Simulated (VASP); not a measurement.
## Hf (Hafnium): electronic free energy of the static lattice less the lowest against volume, fitted and tested on a withheld row

System: Hf (Hafnium), 2 Hf in the cell, space group P6_3/mmc. From the study “A VASP study of Hf (Hafnium) (r2SCAN + rVV10): structure first, properties next”.

Method: r2SCAN with rVV10; plane waves and PAW (Hf_pv) (VASP 6.6.1). Settings shared by all rows: PAW datasets (Hf_pv), PAW release PBE 64, 8×8×5 k-mesh, ENCUT 400 eV, ISMEAR 1, SIGMA 0.2 eV. Spin-orbit coupling is left out, and with elements this heavy it would split and shift bands near the Fermi level. The k-sampling is coarse for a metal, so the Fermi level, pressures and the shape of the cell carry errors. Modes at Γ alone can't show that the crystal is stable at other wave vectors. All values are for a static lattice at zero temperature.

Each row is one run; the cell is scaled evenly and the fractional positions agree within 0.0002.

The table, with one value held back:

| volume (Å³/atom) | electronic free energy of the static lattice less the lowest (meV/atom) |
| --- | --- |
| 20.755 | 32.76 |
| 21.196 | 14.38 |
| 21.638 | 3.64 |
| 22.08 | 0.00 |
| 22.521 | 2.88 |
| 22.963 | 11.76 |
| 23.404 | ? |

**Question.** What electronic free energy of the static lattice less the lowest should the row at volume = 23.404 Å³/atom hold? Fit a suitable law to the other rows.

**Law.** Energy against volume follows the Birch–Murnaghan form, which is a polynomial in the Eulerian strain: third order, a cubic in t = (V/22.08)^(−2/3) − 1. In symbols, E = c0 + c1 t + c2 t² + c3 t³, with electronic free energy of the static lattice less the lowest in meV/atom.

**Fit.** Least squares on 6 rows gives c0 = 0.002125, c1 = 21.5153, c2 = 18290.7 and c3 = -7974.94.

| volume (Å³/atom) | t | computed | fit | computed − fit |
| --- | --- | --- | --- | --- |
| 20.755 | 0.04212 | 32.76 | 32.761 | -0.001 |
| 21.196 | 0.027614 | 14.38 | 14.376 | 0.004 |
| 21.638 | 0.013572 | 3.64 | 3.643 | -0.003 |
| 22.08 | 0 | 0.00 | 0.002 | -0.002 |
| 22.521 | -0.013097 | 2.88 | 2.876 | 0.004 |
| 22.963 | -0.025803 | 11.76 | 11.761 | -0.001 |

The slope vanishes at t = -5.88e-4, so the minimum lies at V = 22.08 × (1 + t)^(−3/2) = 22.1 Å³/atom. There B = V d²E/dV² = (4/9)(1 + t)² (d²E/dt²) / V = 118 GPa.

Shape and fractional positions are held, so this modulus can lie above that of a cell free to relax.

**Prediction.** At volume = 23.404 Å³/atom, t = -0.038079, so the law predicts 26.145 meV/atom. The computed value is 26.11 meV/atom, 0.035 below the prediction. The row lies beyond the fitted rows, so this is an extrapolation. The miss is 12 times the rms residual of the fit, 0.003.

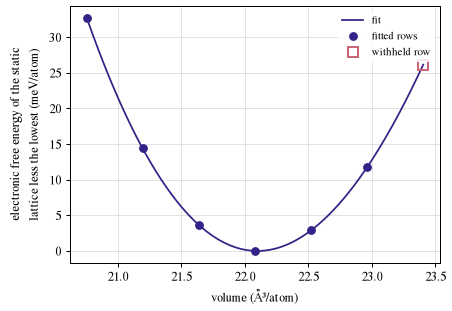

The rows, the fitted law and the withheld row.

Wall times in the study that this comes from, which may hold more runs than are used here (VASP, SCF, r2SCAN+rVV10, Hf, 2 atoms, k-mesh 8×8×5, cutoff 400 eV): 7 runs, 32 to 46 s each, on 2 MPI ranks of Intel Xeon 6975P-C (Granite Rapids), shared host.

[Hosts, paths, dates, database ids (printed as entryN), source tags and the programs' standing remarks are cut or masked in the printed files.]

[A measured line is paired with the nearest computed mode of its activity, which favours agreement.]

[In band tables of VASP the shares of atoms and orbitals are scaled to a sum of 1 inside the atoms' spheres.]
